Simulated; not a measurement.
**Charge state 0 of Bi_F in KF (Fm-3m)**

Aim: the structure, spin and electronic states of Bi_F in KF (Fm-3m) with charge 0. The model is a cell of 54 host atoms with 1 F taken out and 1 Bi put in.

Method: plane-wave PAW DFT, PBEsol; relaxation and single points of a defect supercell.

## 1. Starting point

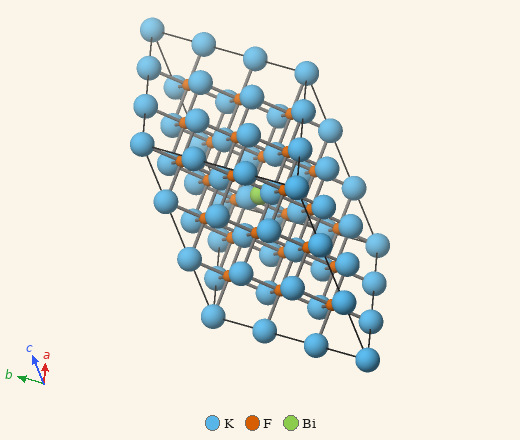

Start, viewed from a free direction; potassium blue, fluorine orange, bismuth green. Bonds to atoms that aren't drawn are left out. Some periodic images of atoms are drawn too.

The cell holds 54 atoms: 27 K, 26 F and 1 Bi. Cell: a = 11.262 Å, b = 11.262 Å, c = 11.262 Å, α = 60.0°, β = 60.0°, γ = 60.0°. It derives from KF (space group Fm-3m). Nearest the centre at fractional (0.500, 0.500, 0.500): Bi28 at 0.00 Å, K29 at 2.65 Å, K35 at 2.65 Å, K51 at 2.65 Å, K47 at 2.65 Å, K45 at 2.65 Å, K33 at 2.65 Å, F12 at 3.75 Å.

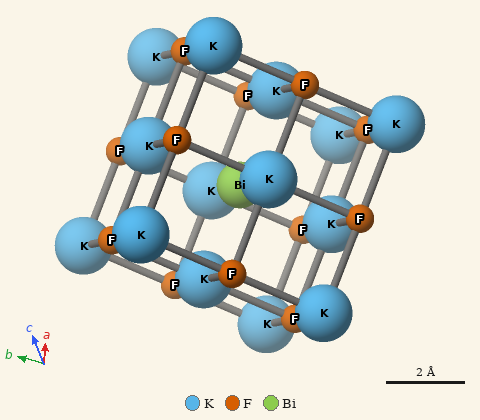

The atoms within 5 Å of the centre.

The host's dielectric constants go in as inputs: 2.02 for the electrons alone, 6.21 with the ions, from a response run on this crystal (DFPT, PBEsol) at that run's own cell.

The cell's shortest repeat is 11.3 Å.

## 2. Relaxation, PBEsol

Random displacements of about 0.05 Å break the site symmetry at the start, so that the relaxation can reach a distorted minimum if there is one. Forces are taken at one point at (¼, ¼, ¼).

A first try with fixed occupations did not converge (100 cycles in all, 53 s). This run has a Fermi–Dirac width of 0.01 eV.

q0.relax_smeared/input.yaml

```yaml
crystal:
  lattice:
    - [0.0, 7.9632402, 7.9632402]
    - [7.9632402, 0.0, 7.9632402]
    - [7.9632402, 7.9632402, 0.0]
  atoms:
    - { symbol: K, position: [0.0, 0.0, 0.0] }
    - { symbol: F, position: [0.16666667, 0.16666667, 0.16666667] }
    - { symbol: K, position: [0.0, 0.0, 0.33333333] }
    - { symbol: F, position: [0.16666667, 0.16666667, 0.5] }
    - { symbol: K, position: [0.0, 0.0, 0.66666667] }
    - { symbol: F, position: [0.16666667, 0.16666667, 0.83333333] }
    - { symbol: K, position: [0.0, 0.33333333, 0.0] }
    - { symbol: F, position: [0.16666667, 0.5, 0.16666667] }
    - { symbol: K, position: [0.0, 0.33333333, 0.33333333] }
    - { symbol: F, position: [0.16666667, 0.5, 0.5] }
    - { symbol: K, position: [0.0, 0.33333333, 0.66666667] }
    - { symbol: F, position: [0.16666667, 0.5, 0.83333333] }
    - { symbol: K, position: [0.0, 0.66666667, 0.0] }
    - { symbol: F, position: [0.16666667, 0.83333333, 0.16666667] }
    - { symbol: K, position: [0.0, 0.66666667, 0.33333333] }
    - { symbol: F, position: [0.16666667, 0.83333333, 0.5] }
    - { symbol: K, position: [0.0, 0.66666667, 0.66666667] }
    - { symbol: F, position: [0.16666667, 0.83333333, 0.83333333] }
    - { symbol: K, position: [0.33333333, 0.0, 0.0] }
    - { symbol: F, position: [0.5, 0.16666667, 0.16666667] }
    - { symbol: K, position: [0.33333333, 0.0, 0.33333333] }
    - { symbol: F, position: [0.5, 0.16666667, 0.5] }
    - { symbol: K, position: [0.33333333, 0.0, 0.66666667] }
    - { symbol: F, position: [0.5, 0.16666667, 0.83333333] }
    - { symbol: K, position: [0.33333333, 0.33333333, 0.0] }
    - { symbol: F, position: [0.5, 0.5, 0.16666667] }
    - { symbol: K, position: [0.33333333, 0.33333333, 0.33333333] }
    - { symbol: Bi, position: [0.5, 0.5, 0.5] }
    - { symbol: K, position: [0.33333333, 0.33333333, 0.66666667] }
    - { symbol: F, position: [0.5, 0.5, 0.83333333] }
    - { symbol: K, position: [0.33333333, 0.66666667, 0.0] }
    - { symbol: F, position: [0.5, 0.83333333, 0.16666667] }
    - { symbol: K, position: [0.33333333, 0.66666667, 0.33333333] }
    - { symbol: F, position: [0.5, 0.83333333, 0.5] }
    - { symbol: K, position: [0.33333333, 0.66666667, 0.66666667] }
    - { symbol: F, position: [0.5, 0.83333333, 0.83333333] }
    - { symbol: K, position: [0.66666667, 0.0, 0.0] }
    - { symbol: F, position: [0.83333333, 0.16666667, 0.16666667] }
    - { symbol: K, position: [0.66666667, 0.0, 0.33333333] }
    - { symbol: F, position: [0.83333333, 0.16666667, 0.5] }
    - { symbol: K, position: [0.66666667, 0.0, 0.66666667] }
    - { symbol: F, position: [0.83333333, 0.16666667, 0.83333333] }
    - { symbol: K, position: [0.66666667, 0.33333333, 0.0] }
    - { symbol: F, position: [0.83333333, 0.5, 0.16666667] }
    - { symbol: K, position: [0.66666667, 0.33333333, 0.33333333] }
    - { symbol: F, position: [0.83333333, 0.5, 0.5] }
    - { symbol: K, position: [0.66666667, 0.33333333, 0.66666667] }
    - { symbol: F, position: [0.83333333, 0.5, 0.83333333] }
    - { symbol: K, position: [0.66666667, 0.66666667, 0.0] }
    - { symbol: F, position: [0.83333333, 0.83333333, 0.16666667] }
    - { symbol: K, position: [0.66666667, 0.66666667, 0.33333333] }
    - { symbol: F, position: [0.83333333, 0.83333333, 0.5] }
    - { symbol: K, position: [0.66666667, 0.66666667, 0.66666667] }
    - { symbol: F, position: [0.83333333, 0.83333333, 0.83333333] }
  host:
    repeats: [3, 3, 3]
    atoms:
      - { symbol: K, position: [0.0, 0.0, 0.0] }
      - { symbol: F, position: [0.5, 0.5, 0.5] }
basis:
  ecutwfc: 420
  xc_grid: 2
hamiltonian:
  xc: pbesol
  pseudopotentials: { kind: paw, paw: { folder: soft_1 }, xc_functional: pbe }
kpoints:
  mp_grid: { grid: [1, 1, 1], shift: [0.25, 0.25, 0.25] }
scf:
  occupations: { method: fermi_dirac, width: 0.01 }
  max_iter: 100
output:
  forces: true
  charged_corrections:
    epsilon: 2.02
    static_epsilon: 6.21
    defect_position: [0.5, 0.5, 0.5]
relax:
  f_tol: 0.02
  max_steps: 80
  random_displacement: { amplitude: 0.05, seed: 1371 }
checkpoint:
  write: "../q0.relax_smeared.run"
  compress: false
  write_wavefunctions: true
  write_every: 100000
```

Launch:

```console
$ dft run input.yaml --threads 4 --pin off --max-ram 7536MiB --backend cpu --events-out ev --progress --plain --runs-dir out
```

Numbers of over 12 decimals in the logs are rounded to 6 here.

The program printed:

```text
[... repeated set-up lines and file paths are left out, and long positions are rounded to six places ...]
Engine: dft, x86_64-unknown-linux-gnu
Pseudopotentials: kind: paw
Pseudopotential: K, paw, valence charge 9, recommended cutoff 420 eV (normal), soft_1/K.paw
Pseudopotential: F, paw, valence charge 7, recommended cutoff 420 eV (normal), soft_1/F.paw
Pseudopotential: Bi, paw, valence charge 15, recommended cutoff 420 eV (normal), soft_1/Bi.paw
Functional definition: PBEsol
  exchange = pbesol_x
  correlation = pbesol_c
Crystal: 54 atoms, lattice volume = 1009.949 Å³
Basis set: ecut = 420 eV, 19795 PW (Γ), exchange–correlation on 160×160×160 points (8 copies of the dense FFT grid, shifted against one another)
Bands: 274, of which v1, the nominal top of the filled ones, is band 220 counted from 1 (219 counted from 0)
Symmetry: 1 space group operations
k-points: 1
Non-local potential: K, projectors of the file, l = 0: 3, l = 1: 2, l = 2: 2
Non-local potential: F, projectors of the file, l = 0: 2, l = 1: 2, l = 2: 1
Non-local potential: Bi, projectors of the file, l = 0: 2, l = 1: 2, l = 2: 2, l = 3: 1
PAW form: soft (Blöchl's): semilocal exchange-correlation on the pseudo side does not see the compensation charge
PAW frozen core: K, regenerated for the run's functional, and the local potential with it (the file was generated under x = pbe(κ = 0.804, μ = 0.219515), c = pbe(β = 0.066725))
PAW frozen core: F, regenerated for the run's functional, and the local potential with it (the file was generated under x = pbe(κ = 0.804, μ = 0.219515), c = pbe(β = 0.066725))
PAW frozen core: Bi, regenerated for the run's functional, and the local potential with it (the file was generated under x = pbe(κ = 0.804, μ = 0.219515), c = pbe(β = 0.066725))
PAW one-centre angular grid: K, 110 points (default); XC on 64 Gauss nodes
PAW one-centre angular grid: F, 110 points (default); XC on 64 Gauss nodes
PAW one-centre angular grid: Bi, 590 points (default); XC on 64 Gauss nodes
Initial density: superposition of atomic densities (chi_scale 0.1, normalization cell, long waves kept (reshape's long-wave potential 0.62 eV rms))
Initial wavefunctions: pseudopotential atomic-orbital guess
Functional: x = pbesol(κ = 0.804, μ = 0.123457), c = pbesol(β = 0.046)
SCF iter   1: F=—  HF=-74170.623818 eV  |F-HF|=—  |Δ(HF+E_count)|=         —  Δρ=2.40e-1  dr2=6.07e2  ethr=3.10e-3  ⟨swp⟩=10.0  Hψ=1593  notcnv=0  defer=12
preconditioner: auto → Resta (q_TF=auto, 2.375 Å⁻¹)  ε∞=3.5  [insulator: Δε(μ)=0.041 eV  Ē_g=14.318 eV  σ=0.010 eV  W_gap=0.78  n_scr=258 (ndim 8)  ℏωp=22.7 eV  f_vac=0.000  D(μ)=39.82/eV (n_scr^D=330)  ε∞_Penn≈3.5]
SCF iter   2: F=—  HF=-74055.525077 eV  |F-HF|=—  |Δ(HF+E_count)|=    1.15e2  Δρ=3.85e-2  dr2=2.45e1  ethr=3.10e-3  ⟨swp⟩=4.0  Hψ=633  notcnv=0  defer=48
SCF iter   3: F=—  HF=-74050.200369 eV  |F-HF|=—  |Δ(HF+E_count)|=    5.32e0  Δρ=1.91e-2  dr2=5.72e0  ethr=3.10e-3  ⟨swp⟩=3.0  Hψ=542  notcnv=0  defer=48
SCF iter   4: F=—  HF=-74049.595953 eV  |F-HF|=—  |Δ(HF+E_count)|=   6.04e-1  Δρ=1.39e-2  dr2=3.05e0  ethr=1.30e-3  ⟨swp⟩=2.0  Hψ=515  notcnv=0  defer=48
SCF iter   5: F=—  HF=-74049.173403 eV  |F-HF|=—  |Δ(HF+E_count)|=   4.23e-1  Δρ=1.17e-2  dr2=2.00e0  ethr=6.94e-4  ⟨swp⟩=2.0  Hψ=403  notcnv=0  defer=48
SCF iter   6: F=—  HF=-74049.078894 eV  |F-HF|=—  |Δ(HF+E_count)|=   9.45e-2  Δρ=9.25e-3  dr2=1.36e0  ethr=4.55e-4  ⟨swp⟩=3.0  Hψ=316  notcnv=0  defer=48
SCF iter   7: F=—  HF=-74049.187999 eV  |F-HF|=—  |Δ(HF+E_count)|=   1.09e-1  Δρ=1.00e-2  dr2=1.60e0  ethr=3.09e-4  ⟨swp⟩=2.0  Hψ=403  notcnv=0  defer=48
SCF iter   8: F=—  HF=-74049.088889 eV  |F-HF|=—  |Δ(HF+E_count)|=   9.91e-2  Δρ=9.05e-3  dr2=1.33e0  ethr=3.09e-4  ⟨swp⟩=1.0  Hψ=226  notcnv=0  defer=48
SCF iter   9: F=—  HF=-74049.037369 eV  |F-HF|=—  |Δ(HF+E_count)|=   5.15e-2  Δρ=8.02e-3  dr2=1.08e0  ethr=3.03e-4  ⟨swp⟩=3.0  Hψ=316  notcnv=0  defer=48
SCF iter  10: F=—  HF=-74048.996810 eV  |F-HF|=—  |Δ(HF+E_count)|=   4.06e-2  Δρ=3.66e-3  dr2=2.19e-1  ethr=2.46e-4  ⟨swp⟩=1.0  Hψ=226  notcnv=0  defer=48
SCF iter  11: F=—  HF=-74049.012117 eV  |F-HF|=—  |Δ(HF+E_count)|=   1.53e-2  Δρ=6.93e-3  dr2=8.06e-1  ethr=4.98e-5  ⟨swp⟩=3.0  Hψ=235  notcnv=0  defer=48  recentre
SCF iter  12: F=—  HF=-74048.984233 eV  |F-HF|=—  |Δ(HF+E_count)|=   2.79e-2  Δρ=2.32e-3  dr2=9.09e-2  ethr=4.98e-5  ⟨swp⟩=2.0  Hψ=319  notcnv=0  defer=48
SCF iter  13: F=—  HF=-74048.988011 eV  |F-HF|=—  |Δ(HF+E_count)|=   3.78e-3  Δρ=3.99e-3  dr2=2.67e-1  ethr=2.07e-5  ⟨swp⟩=3.0  Hψ=233  notcnv=0  defer=48  recentre
SCF iter  14: F=—  HF=-74048.981908 eV  |F-HF|=—  |Δ(HF+E_count)|=   6.10e-3  Δρ=9.07e-4  dr2=1.35e-2  ethr=2.07e-5  ⟨swp⟩=1.0  Hψ=226  notcnv=0  defer=48
SCF iter  15: F=—  HF=-74048.981657 eV  |F-HF|=—  |Δ(HF+E_count)|=   2.51e-4  Δρ=2.78e-4  dr2=1.30e-3  ethr=3.07e-6  ⟨swp⟩=2.0  Hψ=227  notcnv=0  defer=48
SCF iter  16: F=—  HF=-74048.983223 eV  |F-HF|=—  |Δ(HF+E_count)|=   1.57e-3  Δρ=4.66e-4  dr2=3.60e-3  ethr=2.95e-7  ⟨swp⟩=1.0  Hψ=226  notcnv=0  defer=48
SCF iter  17: F=—  HF=-74048.983183 eV  |F-HF|=—  |Δ(HF+E_count)|=   3.99e-5  Δρ=3.10e-4  dr2=1.57e-3  ethr=2.95e-7  ⟨swp⟩=1.0  Hψ=226  notcnv=0  defer=48
SCF iter  18: F=—  HF=-74048.983149 eV  |F-HF|=—  |Δ(HF+E_count)|=   3.47e-5  Δρ=1.08e-4  dr2=1.92e-4  ethr=2.95e-7  ⟨swp⟩=1.0  Hψ=226  notcnv=0  defer=48
SCF iter  19: F=-74048.983140 eV  HF=-74048.983144 eV  |F-HF|=3.82e-6  |Δ(HF+E_count)|=   4.53e-6  Δρ=1.92e-5  dr2=6.20e-6  ethr=2.27e-9  ⟨swp⟩=3.0  Hψ=779  notcnv=0
SCF 1 converged in 19 iterations: F = -74048.983140 eV  dr2 = 6.20e-6
  greatest PAW one-centre occupation: 0.988 electrons in one spin orbital (limit 2), on the Bi atom at site 27 (counted from 0), in its partial waves of l = 2
relax step   1: F+E_penalty+E_count = -74048.98314022 eV  Δ(F+E_penalty+E_count) = +0.000e0 eV  max|allowed force component| = 3.801e0 eV/Å  Δτ_max = 0.0000 Å  (19 SCF iters, dr2 threshold 1.00e-5 eV, accepted)
[... the SCF cycles and remarks between the steps are left out from here to the last step ...]
relax step   2: F+E_penalty+E_count = -74051.64341026 eV  Δ(F+E_penalty+E_count) = -2.660e0 eV  max|allowed force component| = 1.415e0 eV/Å  Δτ_max = 0.1950 Å  (24 SCF iters, dr2 threshold 1.00e-4 eV, accepted)
relax step   3: F+E_penalty+E_count = -74052.71140056 eV  Δ(F+E_penalty+E_count) = -1.068e0 eV  max|allowed force component| = 2.151e-1 eV/Å  Δτ_max = 0.1981 Å  (33 SCF iters, dr2 threshold 1.00e-4 eV, accepted)
[...]
SCF iter  21: F=—  HF=-74052.740734 eV  |F-HF|=—  |Δ(HF+E_count)|=   9.21e-9  Δρ=1.54e-5  dr2=5.71e-6  ethr=1.47e-9  ⟨swp⟩=1.0  Hψ=228  notcnv=0  defer=46
SCF iter  22: F=—  HF=-74052.740734 eV  |F-HF|=—  |Δ(HF+E_count)|=   7.77e-8  Δρ=1.42e-5  dr2=4.87e-6  ethr=1.30e-9  ⟨swp⟩=1.0  Hψ=228  notcnv=0  defer=46
SCF iter  23: F=—  HF=-74052.740734 eV  |F-HF|=—  |Δ(HF+E_count)|=   1.76e-7  Δρ=1.61e-5  dr2=6.02e-6  ethr=1.11e-9  ⟨swp⟩=1.0  Hψ=228  notcnv=0  defer=46
SCF iter  24: F=—  HF=-74052.740733 eV  |F-HF|=—  |Δ(HF+E_count)|=   3.07e-7  Δρ=2.42e-5  dr2=1.18e-5  ethr=1.11e-9  ⟨swp⟩=2.0  Hψ=231  notcnv=0  defer=46
SCF iter  25: F=—  HF=-74052.740733 eV  |F-HF|=—  |Δ(HF+E_count)|=   2.69e-8  Δρ=1.55e-5  dr2=4.84e-6  ethr=1.11e-9  ⟨swp⟩=1.0  Hψ=228  notcnv=0  defer=46
SCF iter  26: F=—  HF=-74052.740733 eV  |F-HF|=—  |Δ(HF+E_count)|=   2.97e-7  Δρ=1.25e-5  dr2=3.46e-6  ethr=1.10e-9  ⟨swp⟩=2.0  Hψ=231  notcnv=0  defer=46
SCF iter  27: F=—  HF=-74052.740733 eV  |F-HF|=—  |Δ(HF+E_count)|=   9.18e-8  Δρ=1.22e-5  dr2=3.06e-6  ethr=7.87e-10  ⟨swp⟩=1.0  Hψ=228  notcnv=0  defer=46
SCF iter  28: F=—  HF=-74052.740733 eV  |F-HF|=—  |Δ(HF+E_count)|=   2.53e-7  Δρ=1.18e-5  dr2=2.56e-6  ethr=6.96e-10  ⟨swp⟩=2.0  Hψ=231  notcnv=0  defer=46
[...]
SCF iter  32: F=—  HF=-74052.740733 eV  |F-HF|=—  |Δ(HF+E_count)|=   2.62e-7  Δρ=2.06e-5  dr2=7.46e-6  ethr=3.10e-10  ⟨swp⟩=2.0  Hψ=310  notcnv=0  defer=46  recentre
[...]
SCF iter  34: F=—  HF=-74052.740733 eV  |F-HF|=—  |Δ(HF+E_count)|=   9.26e-8  Δρ=1.33e-5  dr2=2.96e-6  ethr=2.26e-10  ⟨swp⟩=2.0  Hψ=231  notcnv=0  defer=46  recentre
[...]
SCF iter  37: F=—  HF=-74052.740733 eV  |F-HF|=—  |Δ(HF+E_count)|=   2.01e-8  Δρ=7.11e-6  dr2=6.78e-7  ethr=2.26e-10  ⟨swp⟩=1.0  Hψ=228  notcnv=0  defer=46
SCF iter  38: F=—  HF=-74052.740733 eV  |F-HF|=—  |Δ(HF+E_count)|=   4.25e-8  Δρ=7.04e-6  dr2=6.04e-7  ethr=1.54e-10  ⟨swp⟩=1.0  Hψ=228  notcnv=0  defer=46
SCF iter  39: F=—  HF=-74052.740733 eV  |F-HF|=—  |Δ(HF+E_count)|=   1.06e-7  Δρ=1.17e-5  dr2=2.43e-6  ethr=1.37e-10  ⟨swp⟩=2.0  Hψ=310  notcnv=0  defer=46  recentre
SCF iter  40: F=—  HF=-74052.740733 eV  |F-HF|=—  |Δ(HF+E_count)|=   1.96e-8  Δρ=5.97e-6  dr2=5.28e-7  ethr=1.37e-10  ⟨swp⟩=2.0  Hψ=310  notcnv=0  defer=46
SCF iter  41: F=—  HF=-74052.740733 eV  |F-HF|=—  |Δ(HF+E_count)|=   1.86e-8  Δρ=5.54e-6  dr2=4.62e-7  ethr=1.20e-10  ⟨swp⟩=2.0  Hψ=229  notcnv=0  defer=46
SCF iter  42: F=—  HF=-74052.740733 eV  |F-HF|=—  |Δ(HF+E_count)|=   3.02e-8  Δρ=4.45e-6  dr2=3.17e-7  ethr=1.05e-10  ⟨swp⟩=2.0  Hψ=310  notcnv=0  defer=46
SCF iter  43: F=—  HF=-74052.740733 eV  |F-HF|=—  |Δ(HF+E_count)|=   2.13e-8  Δρ=4.08e-6  dr2=2.59e-7  ethr=7.21e-11  ⟨swp⟩=1.0  Hψ=228  notcnv=0  defer=46
SCF iter  44: F=—  HF=-74052.740733 eV  |F-HF|=—  |Δ(HF+E_count)|=   2.02e-8  Δρ=3.90e-6  dr2=2.56e-7  ethr=5.89e-11  ⟨swp⟩=1.0  Hψ=228  notcnv=0  defer=46
SCF iter  45: F=—  HF=-74052.740733 eV  |F-HF|=—  |Δ(HF+E_count)|=   3.35e-8  Δρ=7.52e-6  dr2=1.06e-6  ethr=5.81e-11  ⟨swp⟩=2.0  Hψ=231  notcnv=0  defer=46  recentre
SCF iter  46: F=—  HF=-74052.740733 eV  |F-HF|=—  |Δ(HF+E_count)|=   1.95e-8  Δρ=3.77e-6  dr2=2.01e-7  ethr=5.81e-11  ⟨swp⟩=2.0  Hψ=231  notcnv=0  defer=46
SCF iter  47: F=—  HF=-74052.740733 eV  |F-HF|=—  |Δ(HF+E_count)|=   2.90e-9  Δρ=2.92e-6  dr2=1.42e-7  ethr=4.57e-11  ⟨swp⟩=2.0  Hψ=310  notcnv=0  defer=46
SCF iter  48: F=—  HF=-74052.740733 eV  |F-HF|=—  |Δ(HF+E_count)|=   6.07e-9  Δρ=3.09e-6  dr2=1.89e-7  ethr=3.23e-11  ⟨swp⟩=1.0  Hψ=228  notcnv=0  defer=46
SCF iter  49: F=—  HF=-74052.740733 eV  |F-HF|=—  |Δ(HF+E_count)|=   3.38e-9  Δρ=2.37e-6  dr2=1.06e-7  ethr=3.23e-11  ⟨swp⟩=1.0  Hψ=228  notcnv=0  defer=46
SCF iter  50: F=—  HF=-74052.740733 eV  |F-HF|=—  |Δ(HF+E_count)|=   1.39e-8  Δρ=3.72e-6  dr2=2.90e-7  ethr=2.27e-11  ⟨swp⟩=3.0  Hψ=667  notcnv=0  recentre
SCF iter  51: F=—  HF=-74052.740733 eV  |F-HF|=—  |Δ(HF+E_count)|=   1.59e-9  Δρ=2.18e-6  dr2=1.05e-7  ethr=2.41e-11  ⟨swp⟩=1.0  Hψ=228  notcnv=0  defer=46
SCF iter  52: F=-74052.740733 eV  HF=-74052.740733 eV  |F-HF|=3.41e-8  |Δ(HF+E_count)|=   3.00e-9  Δρ=1.97e-6  dr2=8.42e-8  ethr=2.27e-11  ⟨swp⟩=3.0  Hψ=580  notcnv=0
SCF 5 converged in 52 iterations: F = -74052.740733 eV  dr2 = 8.42e-8
relax step   5: F+E_penalty+E_count = -74052.74073288 eV  Δ(F+E_penalty+E_count) = -4.088e-4 eV  max|allowed force component| = 2.259e-3 eV/Å  Δτ_max = 0.0077 Å  (52 SCF iters, accepted)
NSCF: frozen V_eff on 1 k-points
the band table was solved once a step of the walk had ended and its energy, with any forces and stress, was formed, with the checks that follow a solve (1070 applications of the Hamiltonian). They found nothing against the state; [...]
SCF converged after 52 iterations
Free energy (F): -74052.740733 eV
Harris-Foulkes:  -74052.740733 eV  (|F-HF|=3.41e-8)
Internal energy: -74052.702556 eV  (E = F + TS)
E sigma→0 (E₀):  -74052.721644 eV
Entropy (-TS):   -0.038177 eV (-0.707 meV/atom)
Fermi energy:    5.387719 eV
--- Per-component energies (eV) ---
  E_band       = -3301.392068
  E_kinetic    = 12309.505654
  E_local      = -30300.955340  (includes V_loc(G=0)·N_el)
  E_nonlocal   = 3049.133585
  E_hartree    = 10890.408196
  E_xc         = -5768.229844
  E_vxc        = -7154.545595  (∫ρ·V_xc dr)
  E_paw        = -36230.531200  (= ΣΔE_a)
  E_vpaw       = -2985.364790  (= ΣTr[D̂ρ^β])
  E_aug_tail   = 0.018262  (compensation charges beyond the density's cutoff)
  E_ewald      = -28006.158074
  E_core_change = 4.106206  (= ΣΔE_core)
  E_smearing   = -0.038177  (= −TS)
  E_closure    = 0.000000  (closes the sum)
  Σ components = -74052.740733   (vs F -74052.740733, Δ=0.00e0)
--- Forces (eV/Å), atoms counted from 1 ---
  atom   1  K     -0.00011980    -0.00019828    -0.00015836
  atom   2  F      0.00007167     0.00036075     0.00037088
  [... 9 atoms left out ...]
  atom  12  F     -0.00122669    -0.00059511     0.00082933
  [... 15 atoms left out ...]
  atom  28  Bi     0.00044249     0.00168761     0.00009793
  atom  29  K     -0.00091821    -0.00070950    -0.00105232
  atom  30  F     -0.00050788    -0.00132190     0.00089930
  [... 1 atom left out ...]
  atom  32  F     -0.00022066     0.00134786    -0.00174987
  atom  33  K     -0.00064840    -0.00121314    -0.00067227
  [... 1 atom left out ...]
  atom  35  K      0.00164261     0.00050343     0.00105686
  [... 9 atoms left out ...]
  atom  45  K     -0.00053739    -0.00078552    -0.00166531
  [... 1 atom left out ...]
  atom  47  K      0.00085688     0.00122223     0.00031640
  [... 3 atoms left out ...]
  atom  51  K      0.00084495     0.00048771     0.00139880
  [... 3 atoms left out ...]
  max |Σ_I F_I| component: 1.14e-4 eV/Å
--- Band table (eV) ---
  k-point 0: bands = ["-24.1034", "-24.0705", "-24.0619", "-24.0617", [... 266 left out ...] "12.3253", "12.4606", "12.5674", "12.5677"]
--- Relaxed structure (5 steps of the walk, 5 accepted, 0 SCFs on fresh bases) ---
  F+E_penalty+E_count = -74052.74073288 eV   max|allowed force component| = 2.259e-3 eV/Å
  atoms:
    - { symbol: K, position: [-0.000595, -0.000803, 0.000659] }
    - { symbol: F, position: [0.165418, 0.165196, 0.166777] }
    [... 9 atoms left out ...]
    - { symbol: F, position: [0.159932, 0.499144, 0.840335] }
    [... 15 atoms left out ...]
    - { symbol: Bi, position: [0.499358, 0.499200, 0.500553] }
    - { symbol: K, position: [0.307684, 0.307418, 0.692585] }
    - { symbol: F, position: [0.499397, 0.499090, 0.840536] }
    [... 1 atom left out ...]
    - { symbol: F, position: [0.499389, 0.838804, 0.161217] }
    - { symbol: K, position: [0.307579, 0.691063, 0.308941] }
    [... 1 atom left out ...]
    - { symbol: K, position: [0.307802, 0.690810, 0.692489] }
    [... 9 atoms left out ...]
    - { symbol: K, position: [0.691367, 0.307420, 0.308898] }
    [... 1 atom left out ...]
    - { symbol: K, position: [0.691125, 0.307581, 0.692371] }
    [... 3 atoms left out ...]
    - { symbol: K, position: [0.691154, 0.690916, 0.309136] }
    [... 3 atoms left out ...]
```

Wall time 2.3 min (4 threads of Intel Xeon Platinum 8488C (Sapphire Rapids), shared host); peak memory 1.9 GiB; 8.4 min of CPU time.

(Part 1 of 2 ends here.)

[Logs are printed without paths, hosts, clocks, repeated set-up lines and the standing remarks that a program may print on its own settings, such as how far it seeks lower states.]

[Hosts, paths, dates, database ids (printed as entryN), source tags and the programs' standing remarks are cut or masked in the printed files.]

[A defect's name tells the site on which it was built; relaxed atoms can leave that site.]

[For some hosts the program warned that the k-mesh of the response run may be too coarse for force constants and the static dielectric constant; such warnings are not shown here.]
